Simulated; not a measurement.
# CuI (F-43m): birefringence under uniaxial strain

Cubic CuI (F-43m) is strained along the cube axis z = [001] with x and y held fixed, and the static electronic response is computed along x and z.

Symmetry: F-43m, No. 216, cubic system. The conventional cell has a = 6.063 Å, b = 6.063 Å, c = 6.063 Å, α = 90.00°, β = 90.00°, γ = 90.00°. I on site a has 4 Cu at 2.63 Å as nearest neighbours. Around Cu on site c lie 4 I at 2.63 Å.

Method: PBE, independent particles, k-mesh 6×6×6 with interpolation inside its cells, Gaussian parameter 0.1 eV.

Launch of the response step: `dft run input.yaml --threads 4 --pin off --max-ram 8192MiB --backend cpu --events-out ev --progress --plain --runs-dir out`. The series took 63 s in all, on 4 threads of Intel(R) Xeon(R) Processor @ 2.70GHz, with other jobs on the host.

```
strain along z (%)  ε∞ along x  ε∞ along z  ε_z − ε_x
              -2.0      6.8773      6.7670    -0.1103
              -1.0      6.8355      6.7807    -0.0548
              +0.0      6.7961      6.7961    +0.0000
              +1.0      6.7587      6.8126    +0.0540
              +2.0           ?           ?          ?
              +3.0      6.6904      6.8506    +0.1602
```

To first order the splitting is linear in the strain, ε_z − ε_x = −ε² (p₁₁ − p₁₂) · strain.

Working, on the rows shown:

| x = strain | y = ε_z − ε_x |
| --- | --- |
| -0.02 | -0.1103 |
| -0.01 | -0.0548 |
| 0 | 0 |
| 0.01 | 0.054 |
| 0.03 | 0.1602 |

Means: x̄ = 0.002, ȳ = 0.00982. Σ(x − x̄)(y − ȳ) = 0.008002, Σ(x − x̄)² = 0.00148. Slope = 0.008002 / 0.00148 = 5.407; intercept = ȳ − slope · x̄ = -0.00099324. The line misses the rows shown by at most 0.0012.

**Question.** Predict the last column of the withheld row from the fit.

**Answer.** At x = 0.02 the line gives y = 0.10714. The run gave +0.1074, so the interpolation is off by 0.00026, 0.1 % of the range in the table.

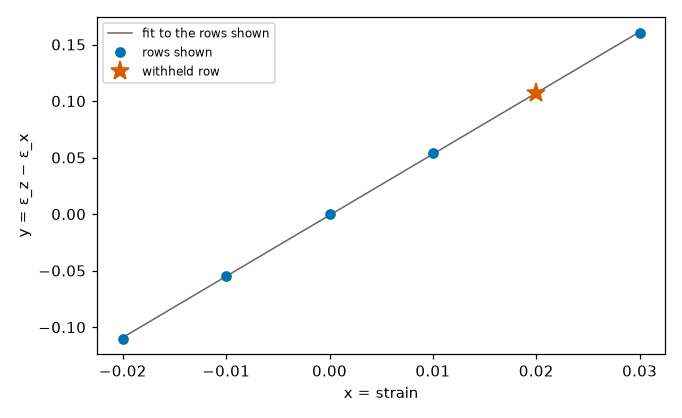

Between the rows on either side of x = 0 the slope is (0.054 − -0.0548) / (0.01 − (-0.01)) = 5.44. So p₁₁ − p₁₂ = −5.44 / 6.80² = -0.118, and 1 % of strain gives n_z − n_x = +0.0104. These are long-wavelength values at fixed fractional positions; over small gaps they hang strongly on the gap. The cell comes from an older database entry, whose edges can be off by a per cent or so. Excitons are left out and so are local fields; PBE gaps are as a rule too small. Spin-orbit coupling is left out.

[Logs are printed without paths, hosts, clocks, repeated set-up lines and the standing remarks that a program may print on its own settings, such as how far it seeks lower states.]
